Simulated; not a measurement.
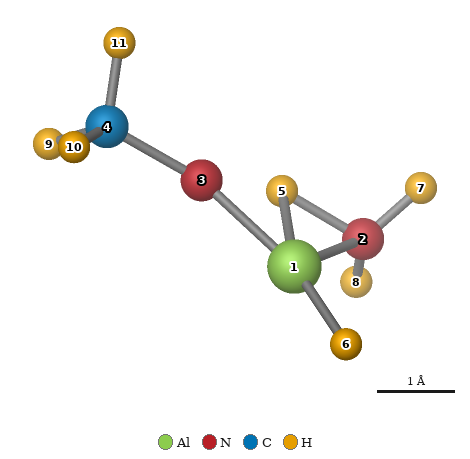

**Figure 1.** The starting structure (ball-and-stick view, seen at a tilt; atoms are numbered from 1 in the order of the input). Sticks mark near contacts. Bond lengths as drawn: Al–H 1.54 to 1.82 Å, Al–N 1.72 to 1.96 Å, C–H 1.09 to 1.10 Å, C–N 1.44 Å and H–N 1.01 to 1.24 Å.

**Geometry relaxation, with input and output: CH7AlN2**

- system: CH7AlN2
- method: RKS PBE0-D4/def2-SVP

The input holds or restrains some coordinates. Figures and captions count atoms from 1; the log counts them from 0 in places.

Input file:
```yaml
crystal:
  periodic: [false, false, false]
  atoms:
    - {symbol: Al, position_ang: [-0.077200, -0.843100, 1.089100]}
    - {symbol: N, position_ang: [1.631000, -1.132600, 0.172000]}
    - {symbol: N, position_ang: [-0.423700, 0.342800, -0.104200]}
    - {symbol: C, position_ang: [-1.319500, 1.333200, -0.648800]}
    - {symbol: H, position_ang: [0.896900, -0.273100, -0.337000]}
    - {symbol: H, position_ang: [-0.355600, -1.695400, 2.338600]}
    - {symbol: H, position_ang: [2.514000, -0.703100, 0.420200]}
    - {symbol: H, position_ang: [1.818900, -1.854200, -0.513600]}
    - {symbol: H, position_ang: [-1.592600, 1.083000, -1.681900]}
    - {symbol: H, position_ang: [-2.247200, 1.419600, -0.076400]}
    - {symbol: H, position_ang: [-0.845200, 2.322900, -0.657900]}
basis:
  gaussian: {orbitals: def2-SVP}
hamiltonian: {xc: pbe0, dispersion: d4}
relax: {f_tol: 0.04, max_steps: 150, escape_saddle: false, constraints: [{distance: [1, 4]}, {distance: [0, 1]}, {distance: [2, 4]}]}
```

Hardware: 4 threads of Arm Neoverse V1, 23 GiB of memory available, shared host.

Run as:
```bash
dft run in.yaml --threads 4 --pin off --events-out ev --progress --plain --max-ram 9574MiB
```

Log:
```
Functional definition: PBE0
  name "PBE0"
  cite "Adamo & Barone, J. Chem. Phys. 110, 6158 (1999) doi:10.1063/1.478522"
  cite "Perdew, Burke & Ernzerhof, Phys. Rev. Lett. 77, 3865 (1996) doi:10.1103/PhysRevLett.77.3865"
  parent pbe
  parameter a = 0.25
  parameter kappa = 0.804
  parameter beta = 0.06672455060314922
  exchange = (1 - a)*pbe_x(kappa = kappa, mu = beta*pi^2/3) + a*exact_x
  correlation = pbe_c(beta = beta)
1040 factors; integrals over basis functions are off by at most 3.5e-4 eV
mean field evaluation 1: about -10702.1765 eV, gradient 7.2e1 eV
mean field evaluation 2: about -10648.8958 eV, gradient 1.4e2 eV
mean field evaluation 4: about -10713.7607 eV, gradient 1.2e1 eV
mean field evaluation 8: about -10714.0893 eV, gradient 3.4e-1 eV
mean field evaluation 16: about -10714.0896 eV, gradient 1.9e-5 eV
mean field -10714.08956400 eV, -393.7355292063 hartree, gradient 1.9e-5 eV, S^2 0.000000; 0 other end points of the search recorded, 0 dependent functions left out
the calculation of the forces begins
reference -10714.08959363 eV, -393.7355302951 hartree; 20, 20 occupied and 75, 75 virtual orbitals, 1040 factors
relax step   1: F+E_penalty+E_count = -10714.23901804 eV  Δ(F+E_penalty+E_count) = +0.000e0 eV  max|allowed force component| = 8.831e-1 eV/Å  Δτ_max = 0.0000 Å  (26 SCF iters, accepted)
  distance N 1 - H 4 held at 1.239647 Å   reaction = +3.4972e-1 eV/Å
  distance Al 0 - N 1 held at 1.960314 Å   reaction = +3.0819e-1 eV/Å
  distance N 2 - H 4 held at 1.475640 Å   reaction = +2.2744e-1 eV/Å
these checks for a lower state are left out or cut short: starts, cluster_reference, orbital_swaps, neighbouring_geometries, increment
1040 factors; integrals over basis functions are off by at most 3.8e-4 eV
mean field -10714.21888042 eV, -393.7402814969 hartree, gradient 1.9e-5 eV, S^2 0.000000; 0 other end points of the search recorded, 0 dependent functions left out
the calculation of the forces begins
reference -10714.21891004 eV, -393.7402825857 hartree; 20, 20 occupied and 75, 75 virtual orbitals, 1040 factors
relax step   2: F+E_penalty+E_count = -10714.36920266 eV  Δ(F+E_penalty+E_count) = -1.302e-1 eV  max|allowed force component| = 4.840e-1 eV/Å  Δτ_max = 0.1065 Å  (29 SCF iters, accepted)
  distance N 1 - H 4 held at 1.239647 Å   reaction = +1.7503e-1 eV/Å
  distance Al 0 - N 1 held at 1.960314 Å   reaction = +4.5194e-2 eV/Å
  distance N 2 - H 4 held at 1.475640 Å   reaction = +2.3210e-1 eV/Å
these checks for a lower state are left out or cut short: starts, cluster_reference, orbital_swaps, neighbouring_geometries, increment
1040 factors; integrals over basis functions are off by at most 4.0e-4 eV
mean field -10714.23554980 eV, -393.7408940853 hartree, gradient 1.5e-5 eV, S^2 0.000000; 0 other end points of the search recorded, 0 dependent functions left out
the calculation of the forces begins
reference -10714.23557940 eV, -393.7408951731 hartree; 20, 20 occupied and 75, 75 virtual orbitals, 1040 factors
relax step   3: F+E_penalty+E_count = -10714.38586190 eV  Δ(F+E_penalty+E_count) = -1.666e-2 eV  max|allowed force component| = 1.549e-1 eV/Å  Δτ_max = 0.0308 Å  (29 SCF iters, accepted)
  distance N 1 - H 4 held at 1.239647 Å   reaction = +2.6579e-2 eV/Å
  distance Al 0 - N 1 held at 1.960314 Å   reaction = +4.2487e-2 eV/Å
  distance N 2 - H 4 held at 1.475640 Å   reaction = +3.0023e-1 eV/Å
these checks for a lower state are left out or cut short: starts, cluster_reference, orbital_swaps, neighbouring_geometries, increment
1040 factors; integrals over basis functions are off by at most 4.0e-4 eV
mean field evaluation 32: about -10714.2163 eV, gradient 1.2e-3 eV
mean field -10714.23771632 eV, -393.7409737037 hartree, gradient 1.6e-5 eV, S^2 0.000000; 0 other end points of the search recorded, 0 dependent functions left out
the calculation of the forces begins
reference -10714.23774586 eV, -393.7409747894 hartree; 20, 20 occupied and 75, 75 virtual orbitals, 1040 factors
relax step   4: F+E_penalty+E_count = -10714.38804347 eV  Δ(F+E_penalty+E_count) = -2.182e-3 eV  max|allowed force component| = 3.174e-2 eV/Å  Δτ_max = 0.0066 Å  (30 SCF iters, accepted)
  distance N 1 - H 4 held at 1.239647 Å   reaction = +5.2868e-2 eV/Å
  distance Al 0 - N 1 held at 1.960314 Å   reaction = +1.2516e-1 eV/Å
  distance N 2 - H 4 held at 1.475640 Å   reaction = +4.0888e-1 eV/Å
```

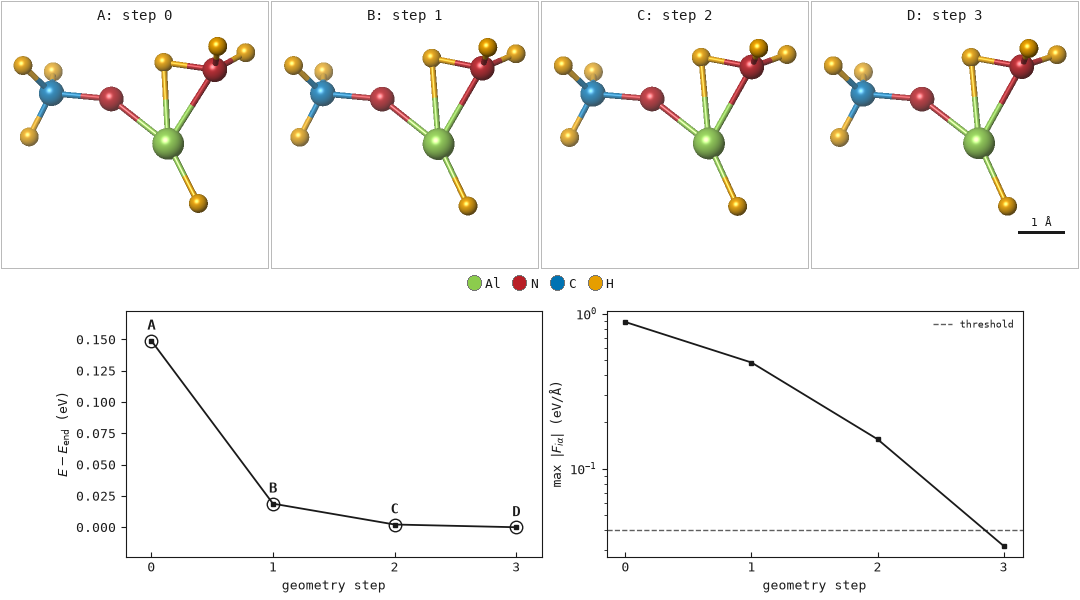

**Figure 2.** Frames of the restrained relaxation (ball-and-stick view, seen at a tilt) above the curves, on which the letters mark them (the first geometry is step 0 here and step 1 in the log).

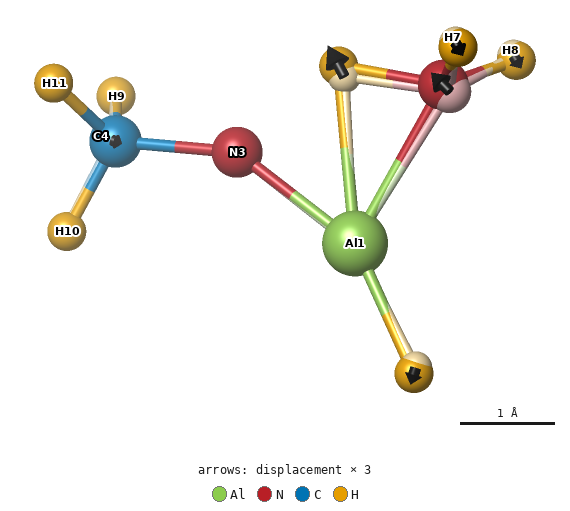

**Figure 3.** Start (faint) and end (solid) with the displacements as black arrows, magnified 3 times (ball-and-stick view, seen at a tilt). The two geometries are laid on each other by the best rigid fit. H5 moves most after the best rigid fit: 0.13 Å. Largest moves by element: H 0.13 Å, N 0.10 Å, C 0.04 Å, Al 0.02 Å. Distances before and after: Al1–H5 1.819 → 1.929 Å, Al1–H6 1.538 → 1.581 Å, N3–C4 1.442 → 1.420 Å, C4–H10 1.093 → 1.107 Å. Among the angles that change: H5–N2–H7 108.8° → 115.1°, N2–Al1–H6 117.1° → 122.9°, Al1–N2–H5 64.8° → 70.1°. The energy falls by 0.149 eV in 3 geometry steps. The largest force component left free by the constraints goes from 0.88 to 0.032 eV/Å. (Atoms are counted from 1 in the order of the input.)

```
1040 factors; integrals over basis functions are off by at most 4.0e-4 eV
mean field -10714.23771632 eV, -393.7409737037 hartree, gradient 1.6e-5 eV, S^2 0.000000; 1 other end points of the search recorded, 0 dependent functions left out
the calculation of the forces begins
reference -10714.23774586 eV, -393.7409747894 hartree; 20, 20 occupied and 75, 75 virtual orbitals, 1040 factors
Total energy: -10714.38807301 eV, -393.7464992100 hartree
Atom 0 at    -0.056798    -0.854602     1.087621 Å, force     0.138665    -0.037246    -0.059124 eV/Å
Atom 1 at     1.621674    -1.065621     0.097150 Å, force    -0.112122     0.048583     0.028703 eV/Å
Atom 2 at    -0.414802     0.330524    -0.096656 Å, force     0.361003    -0.148667    -0.085762 eV/Å
Atom 3 at    -1.301176     1.304070    -0.627515 Å, force     0.013296    -0.001634    -0.008557 eV/Å
Atom 4 at     0.918857    -0.198324    -0.441893 Å, force    -0.348890     0.099160     0.138178 eV/Å
Atom 5 at    -0.404645    -1.698392     2.378680 Å, force     0.002923     0.006768    -0.010353 eV/Å
Atom 6 at     2.510841    -0.733067     0.469471 Å, force    -0.031740    -0.003137    -0.006536 eV/Å
Atom 7 at     1.809712    -1.889076    -0.474089 Å, force    -0.016034     0.022929     0.014405 eV/Å
Atom 8 at    -1.591338     1.079120    -1.674397 Å, force    -0.001623     0.004259    -0.002565 eV/Å
Atom 9 at    -2.247873     1.410550    -0.062828 Å, force    -0.003342     0.005922    -0.004451 eV/Å
Atom 10 at    -0.844651     2.314818    -0.655444 Å, force    -0.002136     0.003064    -0.003938 eV/Å
Dipole moment:     0.525623    -0.317202    -0.002108 e Å
```

Trajectory as extended XYZ (Å, eV, eV/Å), 4 frames, from step=1 to step=4:
```
11
Properties=species:S:1:pos:R:3:forces:R:3 step=1 energy=-10714.23902
Al   -0.0772   -0.8431    1.0891    0.0702   0.1348  -0.2119
N     1.6310   -1.1326    0.1720   -0.7716   0.7295  -0.3313
N    -0.4237    0.3428   -0.1042    0.1972  -0.3171   0.2377
C    -1.3195    1.3332   -0.6488    0.8831  -0.8780   0.4132
H     0.8969   -0.2731   -0.3370    0.1706   0.4095  -0.6251
H    -0.3556   -1.6954    2.3386   -0.2445  -0.2921   0.5390
H     2.5140   -0.7031    0.4202    0.1731   0.0213   0.2643
H     1.8189   -1.8542   -0.5136   -0.0334  -0.3080  -0.0063
H    -1.5926    1.0830   -1.6819   -0.1185   0.0643  -0.3185
H    -2.2472    1.4196   -0.0764   -0.3678   0.1083   0.1386
H    -0.8452    2.3229   -0.6579    0.0416   0.3273  -0.0997
11
Properties=species:S:1:pos:R:3:forces:R:3 step=2 energy=-10714.36920
Al   -0.0750   -0.8516    1.0984    0.2709  -0.0982  -0.0843
N     1.6120   -1.0850    0.1275    0.0096   0.2735  -0.3239
N    -0.4113    0.3269   -0.0944    0.0183   0.2174  -0.2804
C    -1.3026    1.3116   -0.6355    0.4175  -0.4840   0.2820
H     0.9210   -0.2156   -0.4234   -0.3239   0.0356   0.1960
H    -0.3954   -1.7041    2.3790   -0.0751  -0.0405   0.1063
H     2.5069   -0.7091    0.4453   -0.1048  -0.1280   0.0738
H     1.8049   -1.8682   -0.4987   -0.0272  -0.0043   0.1723
H    -1.5831    1.0745   -1.6770   -0.0525   0.0297  -0.1208
H    -2.2414    1.4081   -0.0661   -0.1402   0.0696   0.0184
H    -0.8362    2.3125   -0.6549    0.0073   0.1292  -0.0395
11
Properties=species:S:1:pos:R:3:forces:R:3 step=3 energy=-10714.38586
Al   -0.0613   -0.8531    1.0895    0.1794  -0.1034  -0.0099
N     1.6186   -1.0683    0.1024    0.0530   0.0374  -0.0692
N    -0.4112    0.3291   -0.0976    0.1854   0.0423  -0.1886
C    -1.3029    1.3060   -0.6285    0.1549  -0.1453   0.0613
H     0.9223   -0.1998   -0.4431   -0.3547   0.0590   0.1915
H    -0.4053   -1.7003    2.3818   -0.0008   0.0271  -0.0322
H     2.5119   -0.7289    0.4664   -0.1417  -0.0620  -0.0297
H     1.8096   -1.8874   -0.4789   -0.0394   0.1007   0.1035
H    -1.5900    1.0784   -1.6748   -0.0173   0.0128  -0.0130
H    -2.2484    1.4098   -0.0621   -0.0068   0.0104  -0.0071
H    -0.8434    2.3146   -0.6550   -0.0120   0.0208  -0.0065
11
Properties=species:S:1:pos:R:3:forces:R:3 step=4 energy=-10714.38804
Al   -0.0568   -0.8546    1.0876    0.1387  -0.0372  -0.0591
N     1.6217   -1.0656    0.0972   -0.1121   0.0486   0.0287
N    -0.4148    0.3305   -0.0967    0.3610  -0.1487  -0.0858
C    -1.3012    1.3041   -0.6275    0.0133  -0.0016  -0.0086
H     0.9189   -0.1983   -0.4419   -0.3489   0.0992   0.1382
H    -0.4046   -1.6984    2.3787    0.0029   0.0068  -0.0104
H     2.5108   -0.7331    0.4695   -0.0317  -0.0031  -0.0065
H     1.8097   -1.8891   -0.4741   -0.0160   0.0229   0.0144
H    -1.5913    1.0791   -1.6744   -0.0016   0.0043  -0.0026
H    -2.2479    1.4105   -0.0628   -0.0033   0.0059  -0.0045
H    -0.8447    2.3148   -0.6554   -0.0021   0.0031  -0.0039
```

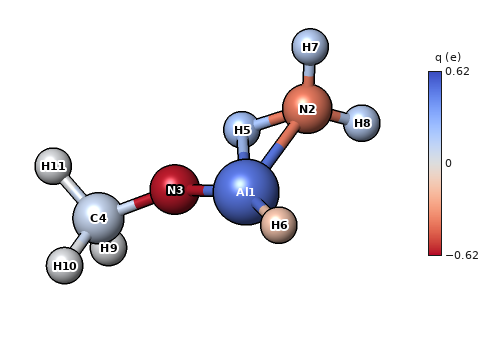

**Figure 4.** Mulliken charges, as the colour of each atom (ball-and-stick view, seen at a tilt; atoms are numbered from 1 in the order of the input). By element: Al +0.50, N −0.60 to −0.40, C +0.09 and H −0.15 to +0.21 e.

Summary:

- outcome: converged under the restraints of the input
- total energy: −10714.3881 eV
- mean-field energy: −10714.2377 eV
- dispersion energy: −0.1503 eV
- SCF solution under orbital rotations: stable
- largest force (length of the vector) at the end, held atoms and coordinates included: 0.400 eV/Å
- dipole moment: 2.95 D
- wall time: 5.5 s (CPU time 19 s)
- peak memory: 0.19 GiB
